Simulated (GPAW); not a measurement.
# Optical spectrum of AlP, level by level

How far do the settings move the optical read-outs of AlP? The cell comes from an older database entry, whose edges can differ from later determinations, mostly by under a per cent.

Program: GPAW 26.7.0. Level of theory: DFT, PBE, plane-wave PAW (GPAW data sets), scalar-relativistic, RPA, optical limit. Results are calculated unless marked as measured.

The database entry behind the starting cell differs from later determinations by our own check (0.1 to 0.3 % short, probably kX units), so it need not match the best structure at ambient conditions.

### 1. Set-up

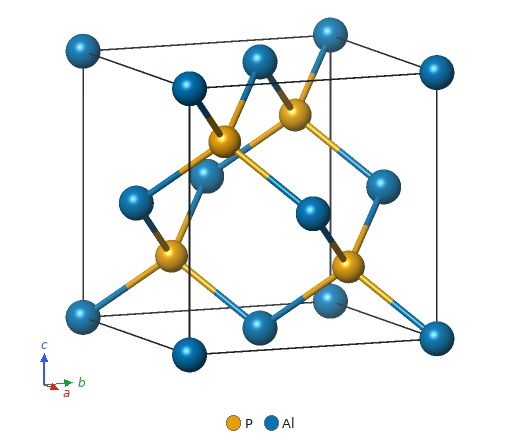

The cell as given, slightly off an axis (phosphorus orange, aluminium blue). This picture shows the conventional cell, with its axes. Bonds to atoms that aren't drawn are left out. Some periodic images of atoms are drawn too.

Coordinates:

```cif
data_structure
_symmetry_space_group_name_H-M 'F-43m'
_symmetry_Int_Tables_number 216
_cell_length_a 5.4510
_cell_length_b 5.4510
_cell_length_c 5.4510
_cell_angle_alpha 90.000
_cell_angle_beta 90.000
_cell_angle_gamma 90.000
_cell_volume 161.97
loop_
_atom_site_label
_atom_site_type_symbol
_atom_site_symmetry_multiplicity
_atom_site_Wyckoff_symbol
_atom_site_fract_x
_atom_site_fract_y
_atom_site_fract_z
_atom_site_occupancy
P1 P 4 c 0.25000 0.25000 0.25000 1
Al1 Al 4 a 0.00000 0.00000 0.00000 1
```

### 2. Bands for the response

At the fixed density, many empty bands are solved on the mesh of the response, since the spectrum sums over them.

This step: DFT, PBE, plane-wave PAW (GPAW data sets), scalar-relativistic, bands at fixed density (GPAW 26.7.0).

Input file nscf.py:

```python
from ase.dft.bandgap import bandgap
from gpaw import GPAW, FermiDirac

calc = GPAW('gs.gpw').fixed_density(kpts={'size': (13, 13, 13), 'gamma': True}, nbands=34, convergence={'bands': 28},
                                    occupations=FermiDirac(0.001), txt='nscf.txt')
print('gap (eV)', bandgap(calc, output=None)[0])
print('direct gap (eV)', bandgap(calc, direct=True, output=None)[0])
print('top band over the Fermi level (eV)', min(calc.get_eigenvalues(kpt=k)[27] for k in range(len(calc.get_ibz_k_points()))) - calc.get_fermi_level())
calc.write('full.gpw', mode='all')
```

Command:

```sh
$ OMP_NUM_THREADS=1 python nscf.py
```

Numbers of over 12 decimals in the logs are rounded to 6 here.

What it wrote:

```text
Diagonalizing LCAO Hamiltonian
Converting LCAO to pw mode
convergence criteria:
- Maximum integral of absolute [eigenst]ate change: 4e-08 eV^2 / valence electron
maximum number of iterations: 150

SCF iterations
|iter     |      energy | eigst |  dens |
|iter:   1||             | +3.66 |       |
|iter:   2||             | +1.95 |       |
|iter:   3||             | -0.01 |       |
[...]
|iter:   8||             | -6.26 |       |
|iter:   9||             | -7.03 |       |
|iter:  10||             | -7.62c|       |
SCF steps: 10
  __  _  _
 | _ |_)|_||  |
 |__||  | ||/\| - 26.7.0

Versions:
  Python: 3.12.14
  ASE:    3.29.0
  Numpy:  2.5.5
  Scipy:  1.18.1
  Libxc:  7.0.0

Input parameters:
  mode=PW(ecut=550.0),
  convergence={'bands': 28},
  gpts=array([21, 21, 21]),
  kpts=MonkhorstPack(size=(13, 13, 13), gamma=True),
  maxiter=150,
  nbands=34,
  occupations=Occupations(name='fermi-dirac', width=0.001, fixmagmom=False),
  parallel={},
  xc=XC(name='PBE')

--- standard output ---
gap (eV) 1.605242
direct gap (eV) 3.343339
top band over the Fermi level (eV) 29.688657
```

The job ended after 68 s (1 thread of Arm Neoverse V1, shared host; peak memory 0.21 GiB).

This step gave:

| Quantity | Value |
| --- | --- |
| gap on the k-mesh | 1.605 eV |
| direct gap on the mesh | 3.343 eV |

### 3. Dielectric function, RPA

Local fields let the induced charge screen the field inside the cell, which as a rule lowers ε, most along directions where the density is uneven.

This step: DFT, PBE, plane-wave PAW (GPAW data sets), scalar-relativistic, RPA, optical limit (GPAW 26.7.0).

Input file df.py:

```python
from gpaw.response.df import DielectricFunction

df = DielectricFunction('full.gpw', frequencies={'type': 'nonlinear', 'domega0': 0.03, 'omega2': 8},
                        ecut=70,
                        eta=0.12,
                        nbands=28,
                        txt='df.txt')
for direction in ['x']:
    df.get_dielectric_function(xc='RPA', direction=direction, filename=f'df_{direction}.csv')
```

Command:

```sh
$ OMP_NUM_THREADS=1 python df.py
```

What it wrote:

```text
Using integrator: PointIntegrator
NonLinearFrequencyDescriptor(from 0.000 to 47.973 eV, 460 points)
Nonperiodic BCs:  [False False False]
Using integrator: PointIntegrator
NonLinearFrequencyDescriptor(from 0.000 to 47.973 eV, 460 points)
Nonperiodic BCs:  [False False False]

Calculating chi0 body with:
    Ground state adapter containing:
    Number of spins: 1
    Number of kpoints: 2197
    Number of irreducible kpoints: 84
    Number of completely occupied states: 4
    Number of partially occupied states: 4

    Linear response parametrization:
    q_c: [0.0, 0.0, 0.0]
[...]
Calculating chi0 optical extensions with:
    Ground state adapter containing:
    Number of spins: 1
    Number of kpoints: 2197
    Number of irreducible kpoints: 84
    Number of completely occupied states: 4
    Number of partially occupied states: 4

    Linear response parametrization:
    Number of frequency points: 460
    Planewave cutoff: 70.0
    Number of bands: 28
    Number of planewaves: 59
    Broadening (eta): 0.12
Integrating chi0 head and wings.

Symmetries of q_c:
    Direct symmetries (Uq -> q): 24
    Indirect symmetries (TUq -> q): 24
In total 48 allowed symmetries.

84 groups of equivalent kpoints. 96.176604% reduction.

Integral kind: spectral function wings
```

It took 7.7 s on 1 thread; peak memory 0.27 GiB.

Numbers from this step:

- electronic dielectric constant ε∞, mean over x, y and z (by symmetry where fewer were run): 7.463
- main peak of Im epsilon, first axis: 4.628 eV

Values under the direct gap are tails of Lorentzian lines. The Im ε, E ∥ x by photon energy; read off at these points:

```csv
photon energy (eV),"Im ε, E ∥ x"
0.0,0
1.0,0.0681
2.0,0.190
3.0,0.668
4.0,12.2
4.6,23.4
5.0,15.1
6.0,7.74
7.0,5.07
8.0,2.85
9.0,2.56
10.0,1.69
11.0,1.45
12.0,0.821
13.0,0.687
```

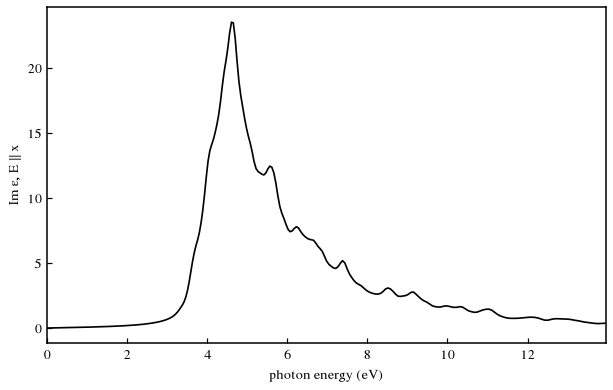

Im ε, E ∥ x against photon energy.

The Im ε, E ∥ x has its highest peak at 4.61 eV. 

### 4. Scissors of 2 eV

A scissors shift moves all empty bands up rigidly, as a cheap stand-in for the quasiparticle correction.

df.py, as its differences from that of step 3:

```diff
@@ -6,2 +6,3 @@
                         nbands=28,
+                        eshift=2,
                         txt='df.txt')
```

Command:

```sh
$ OMP_NUM_THREADS=1 python df.py
```

What it wrote:

```text
Using integrator: PointIntegrator
NonLinearFrequencyDescriptor(from 0.000 to 47.973 eV, 460 points)
Nonperiodic BCs:  [False False False]
Using integrator: PointIntegrator
NonLinearFrequencyDescriptor(from 0.000 to 47.973 eV, 460 points)
Nonperiodic BCs:  [False False False]

Calculating chi0 body with:
    Ground state adapter containing:
    Number of spins: 1
    Number of kpoints: 2197
    Number of irreducible kpoints: 84
    Number of completely occupied states: 4
    Number of partially occupied states: 4

    Linear response parametrization:
    q_c: [0.0, 0.0, 0.0]
[...]
Calculating chi0 optical extensions with:
    Ground state adapter containing:
    Number of spins: 1
    Number of kpoints: 2197
    Number of irreducible kpoints: 84
    Number of completely occupied states: 4
    Number of partially occupied states: 4

    Linear response parametrization:
    Number of frequency points: 460
    Planewave cutoff: 70.0
    Number of bands: 28
    Number of planewaves: 59
    Broadening (eta): 0.12
Integrating chi0 head and wings.

Symmetries of q_c:
    Direct symmetries (Uq -> q): 24
    Indirect symmetries (TUq -> q): 24
In total 48 allowed symmetries.

84 groups of equivalent kpoints. 96.176604% reduction.

Integral kind: spectral function wings
```

Elapsed: 7.7 s, on 1 thread; peak memory 0.27 GiB.

Numbers from this step:

```
electronic dielectric constant ε∞, mean over x, y and z (by symmetry where fewer were run) : 5.749
main peak of Im epsilon, first axis                                                        : 6.628 eV
```

The Im ε has structure finer than the step of the table below, so its rows give means over 1 eV, whole bins alone (the curve runs from 0 to 14.0 eV). Peaks (eV: height): base run 4.6: 23.5; scissors of 2 eV 6.6: 23.5.

The runs together. The Im ε by photon energy; means over each step:

```csv
photon energy (eV),base run,scissors of 2 eV
1,0.0701,0.0231
2,0.200,0.0533
3,0.908,0.104
4,11.6,0.225
5,16.3,0.933
6,8.91,11.7
7,5.54,16.5
8,3.13,9.06
9,2.54,5.67
10,1.65,3.23
11,1.20,2.63
12,0.756,1.72
13,0.624,1.26
```

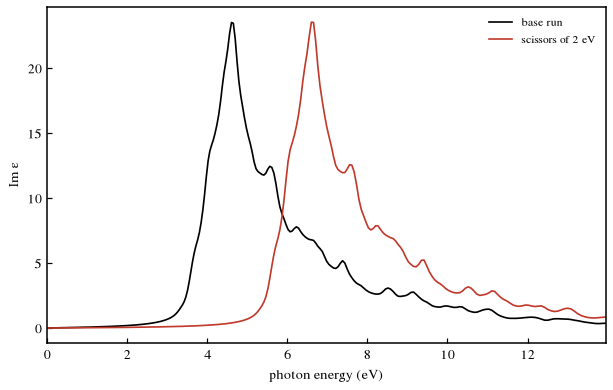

Im ε, plotted against photon energy.

ε∞ goes from 7.46 to 5.75 and the main peak goes from 4.63 to 6.63 eV, at about the same cost with the bands' step included (this step alone took 7.7 s, against 7.7 s).

### 5. Scissors of 3 eV

df.py, as its differences from that of step 4:

```diff
@@ -6,3 +6,3 @@
                         nbands=28,
-                        eshift=2,
+                        eshift=3,
                         txt='df.txt')
```

Command:

```sh
$ OMP_NUM_THREADS=1 python df.py
```

What it wrote:

```text
Using integrator: PointIntegrator
NonLinearFrequencyDescriptor(from 0.000 to 47.973 eV, 460 points)
Nonperiodic BCs:  [False False False]
Using integrator: PointIntegrator
NonLinearFrequencyDescriptor(from 0.000 to 47.973 eV, 460 points)
Nonperiodic BCs:  [False False False]

Calculating chi0 body with:
    Ground state adapter containing:
    Number of spins: 1
    Number of kpoints: 2197
    Number of irreducible kpoints: 84
    Number of completely occupied states: 4
    Number of partially occupied states: 4

    Linear response parametrization:
    q_c: [0.0, 0.0, 0.0]
[...]
Calculating chi0 optical extensions with:
    Ground state adapter containing:
    Number of spins: 1
    Number of kpoints: 2197
    Number of irreducible kpoints: 84
    Number of completely occupied states: 4
    Number of partially occupied states: 4

    Linear response parametrization:
    Number of frequency points: 460
    Planewave cutoff: 70.0
    Number of bands: 28
    Number of planewaves: 59
    Broadening (eta): 0.12
Integrating chi0 head and wings.

Symmetries of q_c:
    Direct symmetries (Uq -> q): 24
    Indirect symmetries (TUq -> q): 24
In total 48 allowed symmetries.

84 groups of equivalent kpoints. 96.176604% reduction.

Integral kind: spectral function wings
```

Elapsed: 7.7 s, on 1 thread; peak memory 0.27 GiB.

This step gave:

* electronic dielectric constant ε∞, mean over x, y and z (by symmetry where fewer were run): 5.205
* main peak of Im epsilon, first axis: 7.628 eV

The Im ε has structure finer than the step of the table below, so its rows give means over 1 eV, whole bins alone (the curve runs from 0 to 14.0 eV). Peaks (eV: height): base run 4.6: 23.5; scissors of 3 eV 7.6: 23.7.

The runs together. The Im ε by photon energy; means over each step:

```csv
photon energy (eV),base run,scissors of 3 eV
1,0.0701,0.0153
2,0.200,0.0338
3,0.908,0.0612
4,11.6,0.111
5,16.3,0.230
6,8.91,0.938
7,5.54,11.7
8,3.13,16.5
9,2.54,9.11
10,1.65,5.72
11,1.20,3.27
12,0.756,2.67
13,0.624,1.74
```

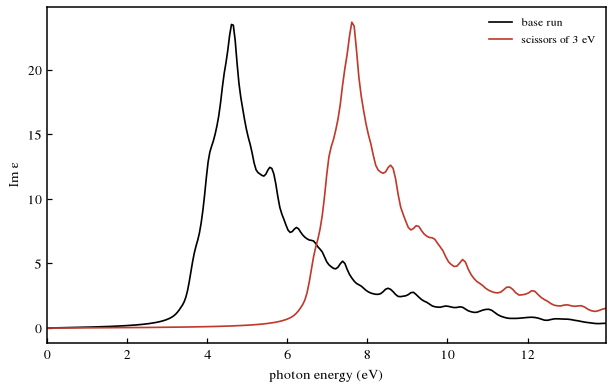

Im ε, plotted against photon energy.

ε∞ goes from 7.46 to 5.20 and the main peak goes from 4.63 to 7.63 eV, at about the same cost with the bands' step included (this step alone took 7.7 s, against 7.7 s).

### 6. ALDA kernel

The adiabatic LDA kernel adds short-range exchange and correlation to the response; in crystals it binds no excitons.

This step: DFT, PBE, plane-wave PAW (GPAW data sets), scalar-relativistic, linear-response TDDFT with the ALDA kernel, optical limit (GPAW 26.7.0).

Input file df.py:

```python
from gpaw.response.df import DielectricFunction

df = DielectricFunction('full.gpw', frequencies={'type': 'nonlinear', 'domega0': 0.03, 'omega2': 8},
                        ecut=70,
                        eta=0.12,
                        nbands=28,
                        txt='df.txt')
for direction in ['x']:
    df.get_dielectric_function(xc='ALDA', direction=direction, filename=f'df_{direction}.csv')
```

Command:

```sh
$ OMP_NUM_THREADS=1 python df.py
```

What it wrote:

```text
Using integrator: PointIntegrator
NonLinearFrequencyDescriptor(from 0.000 to 47.973 eV, 460 points)
Nonperiodic BCs:  [False False False]
Using integrator: PointIntegrator
NonLinearFrequencyDescriptor(from 0.000 to 47.973 eV, 460 points)
Nonperiodic BCs:  [False False False]

Calculating chi0 body with:
    Ground state adapter containing:
    Number of spins: 1
    Number of kpoints: 2197
    Number of irreducible kpoints: 84
    Number of completely occupied states: 4
    Number of partially occupied states: 4

    Linear response parametrization:
    q_c: [0.0, 0.0, 0.0]
[...]
Calculating chi0 optical extensions with:
    Ground state adapter containing:
    Number of spins: 1
    Number of kpoints: 2197
    Number of irreducible kpoints: 84
    Number of completely occupied states: 4
    Number of partially occupied states: 4

    Linear response parametrization:
    Number of frequency points: 460
    Planewave cutoff: 70.0
    Number of bands: 28
    Number of planewaves: 59
    Broadening (eta): 0.12
Integrating chi0 head and wings.

Symmetries of q_c:
    Direct symmetries (Uq -> q): 24
    Indirect symmetries (TUq -> q): 24
In total 48 allowed symmetries.

84 groups of equivalent kpoints. 96.176604% reduction.

Integral kind: spectral function wings
```

It took 8.7 s on 1 thread; peak memory 0.47 GiB.

Read-outs, printed or worked out from the files:

| Item | Value |
| --- | --- |
| electronic dielectric constant ε∞, mean over x, y and z (by symmetry where fewer were run) | 7.931 |
| main peak of Im epsilon, first axis | 4.597 eV |

The runs together. The Im ε by photon energy; read off at these points:

```csv
photon energy (eV),base run,ALDA kernel
0.0,0,0
1.0,0.0681,0.0759
2.0,0.190,0.214
3.0,0.668,0.770
4.0,12.2,14.8
4.6,23.4,26.0
5.0,15.1,15.5
6.0,7.74,7.77
7.0,5.07,4.94
8.0,2.85,2.81
9.0,2.56,2.53
10.0,1.69,1.61
11.0,1.45,1.32
12.0,0.821,0.765
13.0,0.687,0.614
```

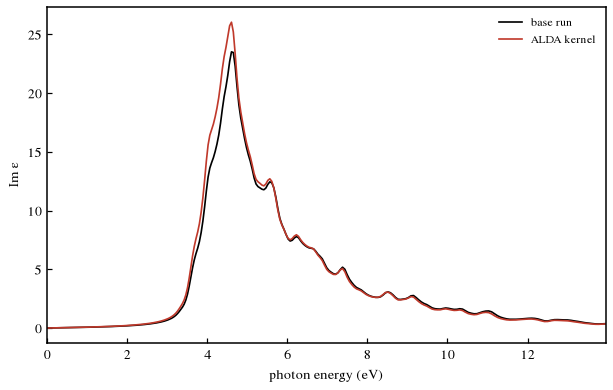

Im ε, plotted against photon energy.

ε∞ goes from 7.46 to 7.93 and the main peak goes from 4.63 to 4.60 eV, at about the same cost with the bands' step included (this step alone took 8.7 s, against 7.7 s).

### 7. ALDA kernel with scissors of 0.5 eV

df.py, as its differences from that of step 6:

```diff
@@ -6,2 +6,3 @@
                         nbands=28,
+                        eshift=0.5,
                         txt='df.txt')
```

Command:

```sh
$ OMP_NUM_THREADS=1 python df.py
```

What it wrote:

```text
Using integrator: PointIntegrator
NonLinearFrequencyDescriptor(from 0.000 to 47.973 eV, 460 points)
Nonperiodic BCs:  [False False False]
Using integrator: PointIntegrator
NonLinearFrequencyDescriptor(from 0.000 to 47.973 eV, 460 points)
Nonperiodic BCs:  [False False False]

Calculating chi0 body with:
    Ground state adapter containing:
    Number of spins: 1
    Number of kpoints: 2197
    Number of irreducible kpoints: 84
    Number of completely occupied states: 4
    Number of partially occupied states: 4

    Linear response parametrization:
    q_c: [0.0, 0.0, 0.0]
[...]
Calculating chi0 optical extensions with:
    Ground state adapter containing:
    Number of spins: 1
    Number of kpoints: 2197
    Number of irreducible kpoints: 84
    Number of completely occupied states: 4
    Number of partially occupied states: 4

    Linear response parametrization:
    Number of frequency points: 460
    Planewave cutoff: 70.0
    Number of bands: 28
    Number of planewaves: 59
    Broadening (eta): 0.12
Integrating chi0 head and wings.

Symmetries of q_c:
    Direct symmetries (Uq -> q): 24
    Indirect symmetries (TUq -> q): 24
In total 48 allowed symmetries.

84 groups of equivalent kpoints. 96.176604% reduction.

Integral kind: spectral function wings
```

The job ended after 8.8 s (1 thread; peak memory 0.47 GiB).

Numbers from this step:

| Property | Result |
| --- | --- |
| electronic dielectric constant ε∞, mean over x, y and z (by symmetry where fewer were run) | 7.324 |
| main peak of Im epsilon, first axis | 5.100 eV |

The runs together. Table of Im ε by photon energy; read off at these points:

```csv
photon energy (eV),base run,ALDA kernel with scissors of 0.5 eV
0.0,0,0
1.0,0.0681,0.0548
2.0,0.190,0.142
3.0,0.668,0.378
4.0,12.2,3.31
4.6,23.4,16.8
5.0,15.1,24.5
6.0,7.74,12.5
7.0,5.07,6.99
8.0,2.85,4.34
9.0,2.56,3.07
10.0,1.69,1.85
11.0,1.45,1.28
12.0,0.821,0.705
13.0,0.687,0.566
```

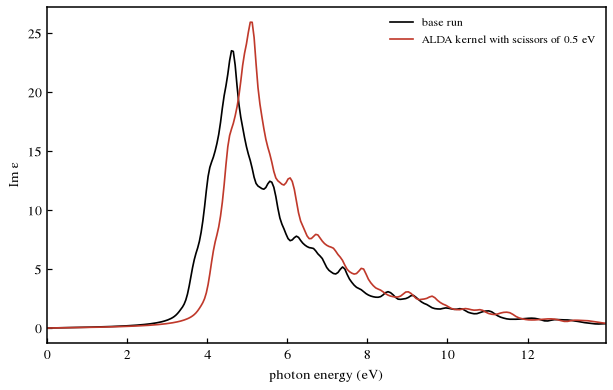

Im ε, plotted against photon energy.

ε∞ goes from 7.46 to 7.32 and the main peak goes from 4.63 to 5.10 eV, at about the same cost with the bands' step included (this step alone took 8.8 s, against 7.7 s). Kernel and scissors change together here, so their effects are mixed.

### 8. ALDA kernel with scissors of 1 eV

df.py, as its differences from that of step 7:

```diff
@@ -6,3 +6,3 @@
                         nbands=28,
-                        eshift=0.5,
+                        eshift=1,
                         txt='df.txt')
```

Command:

```sh
$ OMP_NUM_THREADS=1 python df.py
```

What it wrote:

```text
Using integrator: PointIntegrator
NonLinearFrequencyDescriptor(from 0.000 to 47.973 eV, 460 points)
Nonperiodic BCs:  [False False False]
Using integrator: PointIntegrator
NonLinearFrequencyDescriptor(from 0.000 to 47.973 eV, 460 points)
Nonperiodic BCs:  [False False False]

Calculating chi0 body with:
    Ground state adapter containing:
    Number of spins: 1
    Number of kpoints: 2197
    Number of irreducible kpoints: 84
    Number of completely occupied states: 4
    Number of partially occupied states: 4

    Linear response parametrization:
    q_c: [0.0, 0.0, 0.0]
[...]
Calculating chi0 optical extensions with:
    Ground state adapter containing:
    Number of spins: 1
    Number of kpoints: 2197
    Number of irreducible kpoints: 84
    Number of completely occupied states: 4
    Number of partially occupied states: 4

    Linear response parametrization:
    Number of frequency points: 460
    Planewave cutoff: 70.0
    Number of bands: 28
    Number of planewaves: 59
    Broadening (eta): 0.12
Integrating chi0 head and wings.

Symmetries of q_c:
    Direct symmetries (Uq -> q): 24
    Indirect symmetries (TUq -> q): 24
In total 48 allowed symmetries.

84 groups of equivalent kpoints. 96.176604% reduction.

Integral kind: spectral function wings
```

It took 8.8 s on 1 thread; peak memory 0.47 GiB.

Read-outs, printed or worked out from the files:

```
electronic dielectric constant ε∞, mean over x, y and z (by symmetry where fewer were run) : 6.820
main peak of Im epsilon, first axis                                                        : 5.597 eV
```

The Im ε has structure finer than the step of the table below, so its rows give means over 1 eV, whole bins alone (the curve runs from 0 to 14.0 eV). Peaks (eV: height): base run 4.6: 23.5; ALDA kernel with scissors of 1 eV 5.6: 26.0.

The runs together. Table of Im ε by photon energy; means over each step:

```csv
photon energy (eV),base run,ALDA kernel with scissors of 1 eV
1,0.0701,0.0418
2,0.200,0.104
3,0.908,0.243
4,11.6,1.07
5,16.3,13.9
6,8.91,17.2
7,5.54,9.04
8,3.13,5.52
9,2.54,3.11
10,1.65,2.50
11,1.20,1.58
12,0.756,1.12
13,0.624,0.709
```

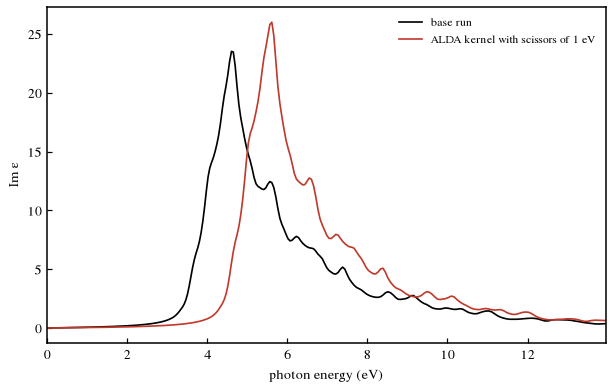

Im ε, plotted against photon energy.

ε∞ goes from 7.46 to 6.82 and the main peak goes from 4.63 to 5.60 eV, at about the same cost with the bands' step included (this step alone took 8.8 s, against 7.7 s). Kernel and scissors change together here, so their effects are mixed.

### 9. The ladder

Times include the step that made the bands; memory is that of the last step alone.

Times are for 1 thread of Arm Neoverse V1, shared host. The series side by side:

```csv
no.,run,"electronic dielectric constant ε∞, mean over x, y and z (by symmetry where fewer were run)","main peak of Im epsilon, first axis (eV)",time,memory (GiB)
1,"dielectric function, RPA",7.463,4.628,75 s,0.27
2,scissors of 2 eV,5.749,6.628,75 s,0.27
3,scissors of 3 eV,5.205,7.628,75 s,0.27
4,ALDA kernel,7.931,4.597,76 s,0.47
5,ALDA kernel with scissors of 0.5 eV,7.324,5.100,76 s,0.47
6,ALDA kernel with scissors of 1 eV,6.820,5.597,76 s,0.47
```

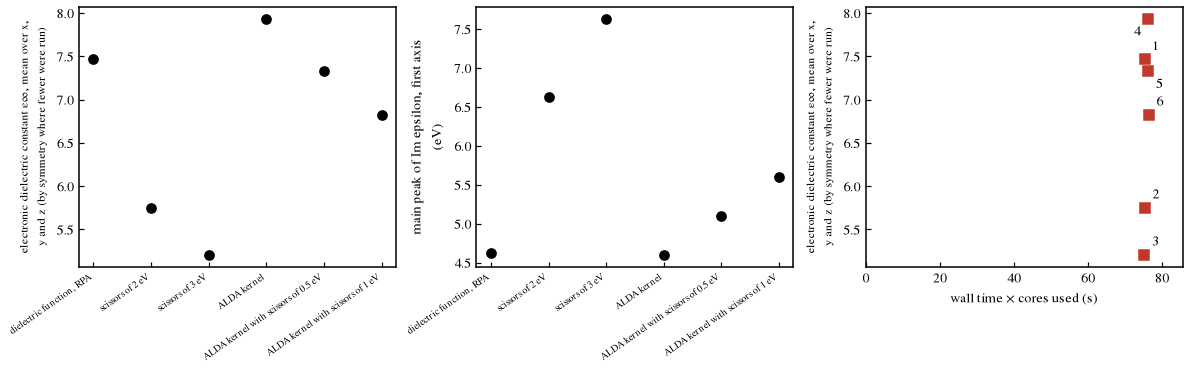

The series as plots; the last panel sets the first result against cost, with the runs numbered as in the table.

### 10. Results

```json
{
  "electronic dielectric constant ε∞, mean over x, y and z (by symmetry where fewer were run) (RPA)": "7.46",
  "main peak of Im epsilon, first axis": "4.63 eV"
}
```

**Reading.** ε∞ moves most in “scissors of 3 eV” (-30 %), “scissors of 2 eV” (-23 %) and “ALDA kernel with scissors of 1 eV” (-9 %). On the mesh the gap is 1.61 eV and the least direct gap 3.34 eV, so on this mesh the band edges lie at different points. Across the runs of step 9 the electronic dielectric constant ε∞, mean over x, y and z (by symmetry where fewer were run) runs from 5.20 (scissors of 3 eV) to 7.93 (ALDA kernel). In the base spectrum excitons and phonon-assisted transitions are missing; PBE gaps are as a rule too small, which pulls the onset down and ε∞ up. The sum runs over mesh points, so small or evenly spaced maxima can still be ripples of the mesh.

[Machine, clock and banner lines and Python warnings are left out of the logs.]

[Logs are printed without paths, hosts, clocks, repeated set-up lines and the standing remarks that a program may print on its own settings, such as how far it seeks lower states.]

[Hosts, paths, dates, database ids (printed as entryN), source tags and the programs' standing remarks are cut or masked in the printed files.]
